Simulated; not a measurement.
# How AlNi (Pm-3m) expands on warming, part 2 of 4

How much does AlNi expand with temperature?

Measurements to reproduce:
- heat capacity C_P per formula unit 45.9 J/mol/K near room temperature (given in “High-Throughput Prediction of Finite-Temperature Properties using the Quasi-Harmonic Approximation”, 2016, arXiv:1603.06924)

DFT PBEsol, scalar-relativistic, plane waves, PAW.

So far. Step 2 (A first coarse run): The start is under -3.0 GPa at this level and looks like a metal on this mesh. Step 4 (Relaxing to small residual forces and stress): The residual pressure is -1.7e-4 GPa, small enough for phonons.

The database entry behind the starting cell differs from later determinations by our own check (about 0.2 % short), so it need not match the best structure at ambient conditions.

## Step 5: The quasi-harmonic study, cutoff 487.2 eV, k-mesh 16×16×16

The study relaxes the crystal at several strains, solves the phonons on some of them and minimises the free energy at each temperature (static energy, vibrations, the electrons in a metal, and PV under a set pressure); the q-mesh sets how far the force constants reach.

File input.yaml:

```yaml
crystal:
  lattice:
    - [2.8620224719, 0.0, 0.0]
    - [0.0, 2.8620224719, 0.0]
    - [0.0, 0.0, 2.8620224719]
  atoms:
    - { symbol: Al, position: [0.0, 0.0, 0.0] }
    - { symbol: Ni, position: [0.5, 0.5, 0.5] }
kpoints:
  mp_grid: { grid: [16, 16, 16] }
hamiltonian:
  xc: pbesol
scf:
  occupations: { method: methfessel_paxton, width: 0.2 }
  lower_state_search: "off"
output:
  eigenvalues: true
phonons:
  method: dfpt
  qmesh: [2, 2, 2]
  temperatures: { t_max: 900.0, t_step: 50 }
  thermal_expansion: {}
```

Command:

```bash
$ dft run input.yaml --threads 8 --pin off --max-ram 16384MiB --backend cpu --events-out ev --progress --plain --runs-dir out
```

Numbers of over 12 decimals in the logs are rounded to 6 here.

The log of the run:

```text
[...]
Crystal: 2 atoms, lattice volume = 23.443 Å³
Basis set: ecut = 487.2 eV, 587 PW (Γ), exchange–correlation on 48×48×48 points (8 copies of the dense FFT grid, shifted against one another)
Bands: 15, of which v1, the nominal top of the filled ones, is band 11 counted from 1 (10 counted from 0)
Symmetry: 48 space group operations
[...]
k-points: 165 of 4096
[...]
SCF iter   1: F=—  HF=-6330.872031 eV  |F-HF|=—  |Δ(HF+E_count)|=         —  Δρ=1.86e-2  dr2=4.68e-2  ethr=1.77e-3  ⟨swp⟩=4.2  Hψ=11128  notcnv=0
[...]
SCF iter   7: F=-6330.865208 eV  HF=-6330.865208 eV  |F-HF|=1.82e-12  |Δ(HF+E_count)|=  5.18e-11  S|Δr|=    0.00e0  Δρ=5.77e-8  dr2=3.73e-13  ethr=1.00e-12  ⟨swp⟩=6.7  Hψ=11270  notcnv=0
SCF 1 converged in 7 iterations: F = -6330.865208 eV  dr2 = 3.73e-13
[...]
relax step   1: F+E_penalty+E_count = -6330.86520752 eV  Δ(F+E_penalty+E_count) = +0.000e0 eV  max|allowed force component| = 4.174e-30 eV/Å  Δτ_max = 0.0000 Å  (7 SCF iters, accepted)
SCF converged after 7 iterations
[...]
Free energy (F): -6330.865208 eV
[...]
Internal energy: -6330.866289 eV  (E = F + TS)
E sigma→0 (E₀):  -6330.865478 eV
Entropy (-TS):   0.001082 eV (0.541 meV/atom)
Fermi energy:    14.190660 eV
[...]
--- Stress (GPa, compression-positive) ---
       -0.002348       0.000000       0.000000
        0.000000      -0.002348       0.000000
        0.000000       0.000000      -0.002348
  P = ⅓ Tr σ = -0.0023 GPa (-0.023 kbar)
--- Band table (eV; the first three rows and the last of 165) ---
  k-point 0: bands = [... 7 lower, 12.6232, 12.6232, 12.6232, 19.7466, 19.7466, 19.7466, 22.3718, 22.3718]
  k-point 1: bands = [... 7 lower, 12.5904, 12.5904, 12.6267, 18.9496, 19.8434, 19.8434, 22.3743, 23.0975]
  k-point 2: bands = [... 7 lower, 12.4998, 12.4998, 12.6367, 17.5589, 20.1263, 20.1263, 22.3818, 24.2434]
  k-point 164: bands = [... 7 lower, 13.2007, 13.2007, 16.1226, 16.1226, 16.1226, 18.0744, 18.7619, 18.7619]
── thermal expansion: 3 new cells, 3 in all ──
thermal expansion: relaxation of cell 2
thermal expansion: relaxation of cell 3
── thermal expansion: 2 new cells, 5 in all ──
thermal expansion: relaxation of cell 4
thermal expansion: electrons of cell 4
thermal expansion: phonons of cell 4
thermal expansion: relaxation of cell 5
thermal expansion: electrons of cell 1
thermal expansion: electrons of cell 2
thermal expansion: electrons of cell 3
thermal expansion: electrons of cell 5
thermal expansion: phonons of cell 5
── thermal expansion: 5 new cells, 10 in all ──
thermal expansion: relaxation of cell 6
thermal expansion: relaxation of cell 7
thermal expansion: relaxation of cell 8
thermal expansion: relaxation of cell 9
thermal expansion: relaxation of cell 10
thermal expansion: electrons of cell 6
thermal expansion: electrons of cell 7
thermal expansion: electrons of cell 8
thermal expansion: electrons of cell 9
thermal expansion: electrons of cell 10
thermal expansion: phonons of cell 6
thermal expansion: phonons of cell 7
WARN: thermal expansion, phonons of cell 7: eigensolver did not converge (k=43): 1 band(s) unlocked after 20 sweeps at ethr=1.00e-12 eV (lowest unlocked band 14, counted from 0; max residual 5.12e-6 eV among the unlocked bands, 5.12e-6 eV over every band)
WARN: thermal expansion: eigensolver_not_converged in the phonons of 1 cell: 7
--- Relaxed structure (1 steps of the walk, 1 accepted, 0 SCFs on fresh bases) ---
  F+E_penalty+E_count = -6330.86520752 eV   max|allowed force component| = 4.174e-30 eV/Å
  atoms:
    - { symbol: Al, position: [0.0, 0.0, 0.0] }
    - { symbol: Ni, position: [0.5, 0.5, 0.5] }
--- Thermal expansion: 10 cells in 3 rounds, 0 GPa ---
  no lower state was looked for at cell 4: scf.lower_state_search: off
  without vibrations: a 2.86202, b 2.86202, c 2.86202 Å, V 23.4434 Å³, B 173.24 GPa
  at 0 K: a 2.86829, b 2.86829, c 2.86829 Å, V 23.5977 Å³, B 170.01 GPa
  zero-point expansion: a +0.219, b +0.219, c +0.219, V +0.658 %
      T/K        a/Å        b/Å        c/Å       V/Å³ | expansion of a, b, c, V (1e-6/K)   | that of V in the mean from 25 °C | C_P, C_V (J/mol K of the cell) | B_T, B_S (GPa)
     0.00    2.86829    2.86829    2.86829    23.5977 |    0.00    0.00    0.00    0.00 |   22.44 |     0.000     0.000 |   170.01   170.01
   100.00    2.86893    2.86893    2.86893    23.6134 |    6.08    6.08    6.08   18.23 |   30.42 |    22.833    22.753 |   169.06   169.66
   200.00    2.87144    2.87144    2.87144    23.6755 |   10.64   10.64   10.64   31.92 |   34.78 |    39.966    39.483 |   166.27   168.30
   298.15    2.87471    2.87471    2.87471    23.7566 |   12.36   12.36   12.36   37.09 |       - |    46.066    45.109 |   163.09   166.55
   350.00    2.87660    2.87660    2.87660    23.8034 |   12.91   12.91   12.91   38.72 |   37.98 |    47.822    46.608 |   161.35   165.55
   450.00    2.88043    2.88043    2.88043    23.8986 |   13.68   13.68   13.68   41.03 |   39.38 |    50.068    48.347 |   157.90   163.52
   550.00    2.88446    2.88446    2.88446    23.9991 |   14.29   14.29   14.29   42.86 |   40.54 |    51.617    49.363 |   154.35   161.40
   650.00    2.88867    2.88867    2.88867    24.1043 |   14.84   14.84   14.84   44.53 |   41.59 |    52.874    50.054 |   150.70   159.19
   750.00    2.89304    2.89304    2.89304    24.2138 |   15.39   15.39   15.39   46.17 |   42.60 |    54.008    50.582 |   146.96   156.92
   850.00    2.89758    2.89758    2.89758    24.3279 |   15.95   15.95   15.95   47.85 |   43.58 |    55.103    51.022 |   143.13   154.57
   900.00    2.89991    2.89991    2.89991    24.3867 |   16.24   16.24   16.24   48.72 |   44.07 |    55.650    51.221 |   141.17   153.38
  the static fit leaves 0.000 meV an atom of the energies and, of the stresses, 0.000 GPa of each cell's largest along a strain (root mean squares over the cells), whose Pulay part it has at -0.029 GPa
  vibrations' free energy: its fit passes through its cells
  the electrons' free energy at temperature is in it; its fit leaves 0.0001 meV an atom at the most
  free energies summed between the sampled wave vectors
  estimated error of the fitted expansion in any direction: up to 0.020e-6/K, at 900 K, with few degrees of freedom (an estimate, not a bound: it was exceeded on models of known expansion)
  by sums over the sampled wave vectors an expansion of the volume parts by up to 2.81e-6/K
  by a static energy of one degree less an expansion of the volume parts by up to 0.06e-6/K
  eigensolver_not_converged in the phonons of 1 cell: 7
```

It took 2.9 min on 8 threads of Arm Neoverse V2, shared host; peak memory 1.1 GiB.

This step gave:

| Item | Value |
| --- | --- |
| pressure | -0.002348 GPa |
| volume expansion coefficient at 298 K | 37.09 1e-6/K |
| C_P at 298 K | 23.03 J/mol-atom/K |
| entropy at 298 K | 25.71 J/mol-atom/K |
| isothermal bulk modulus at 298 K | 163.1 GPa |
| Grüneisen parameter at 298 K | 1.919 |
| volume at 298 K | 11.88 Å³/atom |
| principal linear expansion coefficients at 298 K | 12.36, 12.36, 12.36 1e-6/K |

Strained cells of the study; zero-point energy where phonons were solved; the pressures are stresses at a fixed cutoff and can carry an offset from the finite basis. Expansion cells, by row:

```csv
cell,|a| (Å),|b| (Å),|c| (Å),V (Å³/atom),E - E_lowest (meV/atom),"pressure, compression positive (GPa)",gap (eV),zero-point energy (meV/atom)
1,2.862,2.862,2.862,11.72,0,-0.031,-,-
2,2.885,2.885,2.885,12.01,3.558,-3.963,-,-
3,2.839,2.839,2.839,11.44,3.686,4.33,-,-
4,2.862,2.862,2.862,11.72,0,-0.068,-,44.2
5,2.877,2.877,2.877,11.9,1.444,-2.574,-,42.97
6,2.896,2.896,2.896,12.14,7.556,-5.649,-,41.35
7,2.912,2.912,2.912,12.35,16.7,-8.128,-,39.94
8,2.834,2.834,2.834,11.38,5.722,5.458,-,-
9,2.848,2.848,2.848,11.55,1.393,2.607,-,-
10,2.936,2.936,2.936,12.65,34.76,-11.22,-,-
```

Quasi-harmonic; a, b, c are the run's own cell vectors. Expansion, by row:

```csv
T (K),a (Å),b (Å),c (Å),alpha (deg),beta (deg),gamma (deg),cell volume (Å³/cell),alpha_a (1e-6/K),alpha_b (1e-6/K),alpha_c (1e-6/K),alpha_V (1e-6/K),C_P (J/mol-atom/K),C_V (J/mol-atom/K),S (J/mol-atom/K),B_T (GPa),B_S (GPa),Grueneisen,extrapolation,fit error (1e-6/K)
0,2.868,2.868,2.868,90,90,90,23.6,0,0,0,0,0,0,0,170,170,-,0,0
50,2.868,2.868,2.868,90,90,90,23.6,1.78,1.78,1.78,5.34,3.385,3.384,1.111,169.9,170,1.906,0,0
100,2.869,2.869,2.869,90,90,90,23.61,6.08,6.08,6.08,18.23,11.42,11.38,6.006,169.1,169.7,1.926,0,0
150,2.87,2.87,2.87,90,90,90,23.64,8.95,8.95,8.95,26.86,16.84,16.71,11.76,167.8,169.1,1.919,0,0
200,2.871,2.871,2.871,90,90,90,23.68,10.64,10.64,10.64,31.92,19.98,19.74,17.07,166.3,168.3,1.916,0,0
250,2.873,2.873,2.873,90,90,90,23.72,11.68,11.68,11.68,35.05,21.86,21.5,21.75,164.7,167.4,1.917,0,0.01
298.1,2.875,2.875,2.875,90,90,90,23.76,12.36,12.36,12.36,37.09,23.03,22.55,25.71,163.1,166.6,1.919,0,0.01
300,2.875,2.875,2.875,90,90,90,23.76,12.39,12.39,12.39,37.16,23.07,22.59,25.85,163,166.5,1.919,0,0.01
350,2.877,2.877,2.877,90,90,90,23.8,12.91,12.91,12.91,38.72,23.91,23.3,29.47,161.3,165.6,1.922,0,0.01
400,2.878,2.878,2.878,90,90,90,23.85,13.32,13.32,13.32,39.97,24.54,23.8,32.71,159.6,164.6,1.925,0,0.01
450,2.88,2.88,2.88,90,90,90,23.9,13.68,13.68,13.68,41.03,25.03,24.17,35.63,157.9,163.5,1.929,0,0.01
500,2.882,2.882,2.882,90,90,90,23.95,13.99,13.99,13.99,41.98,25.45,24.46,38.29,156.1,162.5,1.933,0,0.01
550,2.884,2.884,2.884,90,90,90,24,14.29,14.29,14.29,42.86,25.81,24.68,40.73,154.3,161.4,1.937,0,0.01
600,2.887,2.887,2.887,90,90,90,24.05,14.57,14.57,14.57,43.71,26.13,24.87,42.99,152.5,160.3,1.942,0,0.01
650,2.889,2.889,2.889,90,90,90,24.1,14.84,14.84,14.84,44.53,26.44,25.03,45.09,150.7,159.2,1.946,0,0.01
700,2.891,2.891,2.891,90,90,90,24.16,15.12,15.12,15.12,45.35,26.73,25.17,47.06,148.8,158.1,1.951,0,0.01
750,2.893,2.893,2.893,90,90,90,24.21,15.39,15.39,15.39,46.17,27,25.29,48.92,147,156.9,1.956,0,0.01
800,2.895,2.895,2.895,90,90,90,24.27,15.67,15.67,15.67,47,27.28,25.41,50.67,145.1,155.8,1.961,0,0.01
850,2.898,2.898,2.898,90,90,90,24.33,15.95,15.95,15.95,47.85,27.55,25.51,52.33,143.1,154.6,1.967,0,0.01
900,2.9,2.9,2.9,90,90,90,24.39,16.24,16.24,16.24,48.72,27.82,25.61,53.91,141.2,153.4,1.972,0,0.02
```

Expansion coefficient against temperature; values in 1e-6/K:

```csv
temperature (K),volume,principal 1
0,0,0
50,5.34,1.78
100,18.2,6.08
150,26.9,8.95
200,31.9,10.6
250,35.0,11.7
298,37.1,12.4
300,37.2,12.4
350,38.7,12.9
400,40.0,13.3
450,41.0,13.7
500,42.0,14.0
550,42.9,14.3
600,43.7,14.6
650,44.5,14.8
700,45.4,15.1
750,46.2,15.4
800,47,15.7
850,47.9,15.9
900,48.7,16.2
```

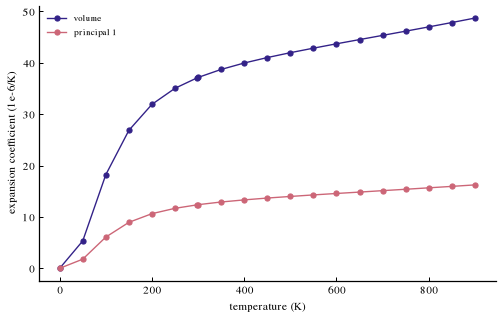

Expansion coefficient, plotted against temperature.

At 298 K the volume expansion is 37.1 × 10⁻⁶/K and B_T is 163 GPa. The q-mesh is coarse, so this is a first estimate. The program raised the cutoff to 487.2 eV by itself: with no cutoff typed, the study takes about 1.16 times the default for its relaxations and scales it with the volume for the phonons.

(Continued in part 3 of 4.)

[Logs are printed without paths, hosts, clocks, repeated set-up lines and the standing remarks that a program may print on its own settings, such as how far it seeks lower states.]

[Hosts, paths, dates, database ids (printed as entryN), source tags and the programs' standing remarks are cut or masked in the printed files.]

[A step with changed settings may run another functional than the one named; its input shows which.]
